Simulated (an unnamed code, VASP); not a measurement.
# LaSi3Ir in two plane-wave programs

Aim: how closely do two programs agree when they are given the same cell, functional and k mesh?

Main program and level: unnamed code; plane waves, with VASP 6.6.1 beside it; relaxation of cell and atoms at r2SCAN.

## Step 1: Starting point

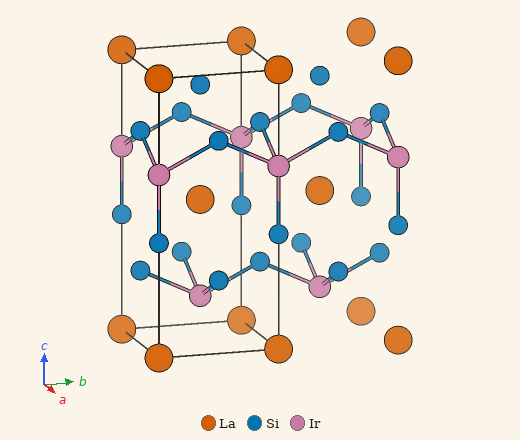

The starting structure, seen slightly off an axis (lanthanum orange, silicon blue, iridium pink). 1×2×1 cells are drawn. This picture shows the conventional cell, with its axes. Some periodic images of atoms are drawn too.

## Step 2: VASP: relaxation of cell and atoms, r2SCAN

The relaxed volume is the usual yardstick between codes: its relative difference is about their pressure difference at one cell divided by the bulk modulus.

Lines of VASP's logs that name or quote its potential files are left out.

INCAR reads:

```
SYSTEM = LaSi3Ir
PREC = Accurate
ENCUT = 520
EDIFF = 1E-06
NELM = 100
ISMEAR = -1
SIGMA = 0.05
LREAL = .FALSE.
ALGO = Normal
METAGGA = R2SCAN
LASPH = .TRUE.
NBANDS = 22
LORBIT = 11
LWAVE = .FALSE.
LCHARG = .FALSE.
KPAR = 4
IBRION = 2
NSW = 60
ISIF = 3
EDIFFG = -0.01
```

POSCAR reads:

```
LaSi3Ir
1.0
   -2.1390000000      2.1390000000      4.9150000000
    2.1390000000     -2.1390000000      4.9150000000
    2.1390000000      2.1390000000     -4.9150000000
La Si Ir
1 3 1
Direct
    0.0000000000      0.0000000000      0.0000000000
    0.7615000000      0.2615000000      0.5000000000
    0.2615000000      0.7615000000      0.5000000000
    0.4112000000      0.4112000000      0.0000000000
    0.6553000000      0.6553000000      0.0000000000
```

KPOINTS reads:

```
Automatic mesh
0
Gamma
6 6 6
0 0 0
```

PAW data sets: La, Si and Ir (PBE family, release 64).

Command:

```
mpirun -np 4 vasp_std
```

Numbers of over 12 decimals in the logs are rounded to 6 here.

The log of the run:

```text
[banner, memory and clock lines left out]
running    4 mpi-ranks, on    1 nodes
 distrk:  each k-point on    1 cores,    4 groups
 distr:  one band on    1 cores,    1 groups

 POSCAR found type information on POSCAR LaSiIr
 POSCAR found :  3 types and       5 ions
|                                                                             |
|               ----> ADVICE to this user running VASP <----                  |
|                                                                             |
|     You enforced a specific xc type in the INCAR file but a different       |
|     [... a line on the potential file left out ...]
|     I HOPE YOU KNOW WHAT YOU ARE DOING!                                     |
|                                                                             |

 LDA part: xc-table for (None), standard interpolation
 POSCAR, INCAR and KPOINTS ok, starting setup
 FFT: planning ... GRIDC
 FFT: planning ... GRID_SOFT
 FFT: planning ... GRID
 WAVECAR not read
 entering main loop
       N       E                     dE             d eps       ncg     rms          rms(c)
DAV:   1     0.163913890933E+03    0.16391E+03   -0.12609E+04  1328   0.188E+03
DAV:   2    -0.656954277727E+02   -0.22961E+03   -0.20273E+03  1552   0.316E+02
DAV:   3    -0.117034876378E+03   -0.51339E+02   -0.47916E+02  1988   0.140E+02
DAV:   4    -0.120338445207E+03   -0.33036E+01   -0.31577E+01  2440   0.397E+01
DAV:   5    -0.120519640950E+03   -0.18120E+00   -0.17820E+00  2002   0.843E+00    0.171E+01
DAV:   6    -0.113388530354E+03    0.71311E+01   -0.14428E+01  2248   0.315E+01    0.592E+00
DAV:   7    -0.112906146828E+03    0.48238E+00   -0.43998E+00  2224   0.210E+01    0.511E+00
DAV:   8    -0.112947320197E+03   -0.41173E-01   -0.62223E-01  2344   0.547E+00    0.163E+00
DAV:   9    -0.112922946991E+03    0.24373E-01   -0.26840E-01  2256   0.505E+00    0.778E-01
DAV:  10    -0.112924655459E+03   -0.17085E-02   -0.25402E-02  2112   0.132E+00    0.195E-01
DAV:  11    -0.112924654754E+03    0.70566E-06   -0.45076E-03  2296   0.495E-01    0.111E-01
DAV:  12    -0.112924813830E+03   -0.15908E-03   -0.70394E-04  2328   0.209E-01    0.302E-02
DAV:  13    -0.112924830155E+03   -0.16325E-04   -0.17056E-04  2442   0.108E-01    0.236E-02
DAV:  14    -0.112924832010E+03   -0.18550E-05   -0.74213E-05  2256   0.824E-02    0.729E-03
DAV:  15    -0.112924835886E+03   -0.38764E-05   -0.19631E-05  2384   0.233E-02    0.543E-03
DAV:  16    -0.112924850933E+03   -0.15047E-04   -0.65311E-06  1880   0.292E-02    0.458E-03
DAV:  17    -0.112924865069E+03   -0.14136E-04   -0.11168E-04  1888   0.939E-02    0.102E-02
DAV:  18    -0.112924850518E+03    0.14551E-04   -0.94343E-05  1888   0.901E-02    0.231E-03
DAV:  19    -0.112924851083E+03   -0.56489E-06   -0.83105E-06  2244   0.154E-02
   1 F= -.11292485E+03 E0= -.11291752E+03  d E =-.112925E+03
[... from here on, the cycles between the ionic steps are left out ...]
   2 F= -.11292519E+03 E0= -.11291782E+03  d E =-.338555E-03
   4 F= -.11293206E+03 E0= -.11292484E+03  d E =-.129896E-02
   5 F= -.11293206E+03 E0= -.11292485E+03  d E =-.130505E-02
   6 F= -.11293249E+03 E0= -.11292529E+03  d E =-.431503E-03
   7 F= -.11293255E+03 E0= -.11292534E+03  d E =-.484478E-03
   8 F= -.11293251E+03 E0= -.11292530E+03  d E =-.444030E-03
   9 F= -.11293256E+03 E0= -.11292536E+03  d E =-.497472E-03
  10 F= -.11293256E+03 E0= -.11292535E+03  d E =-.497393E-03
  11 F= -.11293265E+03 E0= -.11292543E+03  d E =-.932599E-04
  12 F= -.11293267E+03 E0= -.11292544E+03  d E =-.108949E-03
  13 F= -.11293271E+03 E0= -.11292547E+03  d E =-.147982E-03
  14 F= -.11293271E+03 E0= -.11292548E+03  d E =-.150502E-03
  15 F= -.11293270E+03 E0= -.11292546E+03  d E =0.121674E-04
 trial-energy change:    0.000012  1 .order    0.000017   -0.000063    0.000097
 step:   0.5240(harm=  0.4704)  dis= 0.00041  next Energy=  -112.932725 (dE=-0.141E-04)
 bond charge predicted
       N       E                     dE             d eps       ncg     rms          rms(c)
DAV:   1    -0.112932759997E+03   -0.61528E-04   -0.34966E-03  1756   0.535E-01    0.543E-02
DAV:   2    -0.112932738568E+03    0.21430E-04   -0.55870E-04  1976   0.278E-01    0.201E-02
DAV:   3    -0.112932730086E+03    0.84812E-05   -0.77146E-05  2376   0.105E-01    0.126E-02
DAV:   4    -0.112932732068E+03   -0.19815E-05   -0.84886E-05  1984   0.855E-02    0.718E-03
DAV:   5    -0.112932726352E+03    0.57163E-05   -0.67570E-05  2024   0.800E-02    0.260E-03
DAV:   6    -0.112932725937E+03    0.41422E-06   -0.28951E-06  1728   0.136E-02
  16 F= -.11293273E+03 E0= -.11292549E+03  d E =-.146797E-04
 curvature:  -0.31 expect dE=-0.931E-06 dE for cont linesearch -0.130E-06
 trial: gam= 0.00000 g(F)=  0.983E-06 g(S)=  0.198E-05 ort =-0.539E-05 (trialstep = 0.106E+01)
 search vector abs. value=  0.296E-05
 reached required accuracy - stopping structural energy minimisation
```

From OUTCAR (step 2):

```text
ion  position               nearest neighbor table
   1  0.000  0.000  0.000-   4 3.15   4 3.15   4 3.15   4 3.15   2 3.17   3 3.17   3 3.17   2 3.17
                             2 3.34   2 3.34   3 3.34   3 3.34   5 3.39   5 3.39   5 3.39   5 3.39
   2  0.761  0.261  0.500-   5 2.38   5 2.38   4 2.60   4 2.60   3 3.03   3 3.03   3 3.03   3 3.03
                             1 3.17   1 3.17   1 3.34   1 3.34
   3  0.261  0.761  0.500-   5 2.38   5 2.38   4 2.60   4 2.60   2 3.03   2 3.03   2 3.03   2 3.03
                             1 3.17   1 3.17   1 3.34   1 3.34
   4  0.411  0.411  0.000-   5 2.40   3 2.60   2 2.60   3 2.60   2 2.60   1 3.15   1 3.15   1 3.15
                             1 3.15
   5  0.655  0.655  0.000-   3 2.38   2 2.38   2 2.38   3 2.38   4 2.40   1 3.39   1 3.39   1 3.39
                             1 3.39   1 3.39

  LATTYP: Found a body centered tetragonal cell.
 ALAT       =     4.2780000000
 C/A-ratio  =     2.2978027115

 Subroutine GETGRP returns: Found  8 space group operations
 (whereof  8 operations were pure point group operations)

The static configuration has the point symmetry C_4v.

 Found     30 irreducible k-points:

   k-points           NKPTS =     30   k-points in BZ     NKDIM =     30   number of bands    NBANDS=     22

   dimension x,y,z NGX =    48 NGY =   48 NGZ =   48
   dimension x,y,z NGXF=    96 NGYF=   96 NGZF=   96

   ENCUT  =  520.0 eV  38.22 Ry    6.18 a.u.  10.73 10.73 10.73*2*pi/ulx,y,z

   NELECT =      32.0000    total number of electrons

 k-points in reciprocal lattice and weights: Automatic mesh
   0.00000000  0.00000000  0.00000000       0.005
   0.16666667  0.00000000 -0.00000000       0.037
   0.33333333  0.00000000  0.00000000       0.037
   0.50000000 -0.00000000  0.00000000       0.019
   0.16666667  0.16666667 -0.00000000       0.037
   0.33333333  0.16666667  0.00000000       0.074
   0.50000000  0.16666667  0.00000000       0.074
  -0.33333333  0.16666667 -0.00000000       0.074
  -0.16666667  0.16666667  0.00000000       0.019
[...]
-0.33333333 -0.33333333  0.33333333       0.009
   0.50000000  0.50000000  0.50000000       0.005

 average (electrostatic) potential at core
       1-100.0563       2 -83.1840       3 -83.1840       4 -82.8476       5 -53.8883

 E-fermi :   9.5585

 k-point     1 :       0.0000    0.0000    0.0000
  band No.  band energies     occupation
    ...
     13       6.6085      2.00000
     14       7.7623      2.00000
     15       7.7623      2.00000
     16       9.5187      1.37802
     17       9.5187      1.37801
     18      10.8361      0.00000
     19      11.6424      0.00000
     20      11.9584      0.00000
     21      12.1223      0.00000
     22      12.1223      0.00000

 k-point     2 :       0.1667    0.0000   -0.0000
  band No.  band energies     occupation
    ...
     13       6.6771      2.00000
     14       7.8076      2.00000
     15       7.9170      2.00000
     16       8.7704      2.00000
     17       9.0468      1.99993
     18      10.9219      0.00000
     19      11.7889      0.00000
     20      12.0436      0.00000
     21      12.1208      0.00000
     22      12.1786      0.00000

 k-point     3 :       0.3333    0.0000    0.0000
  band No.  band energies     occupation
    ...
     13       6.8364      2.00000
     14       7.4220      2.00000
     15       7.9143      2.00000
     16       8.5735      2.00000
     17       9.1744      1.99908
     18      11.1602      0.00000
     19      11.8668      0.00000
     20      12.1126      0.00000
     21      12.2002      0.00000
     22      12.2704      0.00000

  Total        0.0097271      0.0097271      0.0039878      0.0000000      0.0000000      0.0000000
  in kB        0.1718805      0.1718805      0.0704647      0.0000000      0.0000000      0.0000000
  external PRESSURE =       0.1380753 kB  Pullay stress =       0.0000000 kB

  energy-cutoff  :      520.00
  volume of cell :       90.67
      direct lattice vectors                 reciprocal lattice vectors
    -2.141763199  2.141763199  4.941563777     0.000000000  0.233452513  0.101182545
     2.141763199 -2.141763199  4.941563777     0.233452513  0.000000000  0.101182545
     2.141763199  2.141763199 -4.941563777     0.233452513  0.233452513  0.000000000

 POSITION                                       TOTAL-FORCE (eV/Angst)
 -----------------------------------------------------------------------------------
      0.00000      0.00000      9.86719        -0.000000     -0.000000      0.001546
      0.00000      2.14176      2.58941        -0.000000      0.000000     -0.001172
      2.14176      0.00000      2.58941         0.000000     -0.000000     -0.001172
      0.00000      0.00000      4.08231        -0.000000     -0.000000     -0.002333
      0.00000      0.00000      6.46405        -0.000000     -0.000000      0.003131
 -----------------------------------------------------------------------------------
    total drift:                               -0.000005     -0.000005     -0.002816

  FREE ENERGIE OF THE ION-ELECTRON SYSTEM (eV)
  ---------------------------------------------------
  free  energy   TOTEN  =      -112.9327259374 eV

  energy  without entropy=     -112.9182555646  energy(sigma->0) =     -112.92549075

 reached required accuracy - stopping structural energy minimisation

 total charge
# of ion       s       p       d       f       tot
--------------------------------------------------
    1        1.986   5.681   0.723   0.163   8.553
    2        0.764   0.849   0.000   0.000   1.613
    3        0.764   0.849   0.000   0.000   1.613
    4        0.764   0.892   0.000   0.000   1.656
    5        0.725   0.796   7.227   0.000   8.748
--------------------------------------------------
tot          5.003   9.067   7.949   0.163  22.183

[... 3 further parts left out ...]
```

CONTCAR:

```
LaSi3Ir
   1.00000000000000
    -2.1417631985527570    2.1417631985527570    4.9415637773640144
     2.1417631985527570   -2.1417631985527570    4.9415637773640144
     2.1417631985527570    2.1417631985527570   -4.9415637773640144
  La              Si              Ir
     1     3     1
Direct
     0.9983872267567450    0.9983872267567450    0.0000000000000000
     0.7620029206749204    0.2620029206749204    0.5000000000000000
     0.2620029206749204    0.7620029206749204    0.5000000000000000
     0.4130581933853960    0.4130581933853960    0.0000000000000000
     0.6540487385080123    0.6540487385080123    0.0000000000000000
```

[end of part 1 of 2]

[Lines on the potential files, build, host, timing and source positions are cut from VASP's logs without a mark.]

[Logs are printed without paths, hosts, clocks, repeated set-up lines and the standing remarks that a program may print on its own settings, such as how far it seeks lower states.]

[Hosts, paths, dates, database ids (printed as entryN), source tags and the programs' standing remarks are cut or masked in the printed files.]
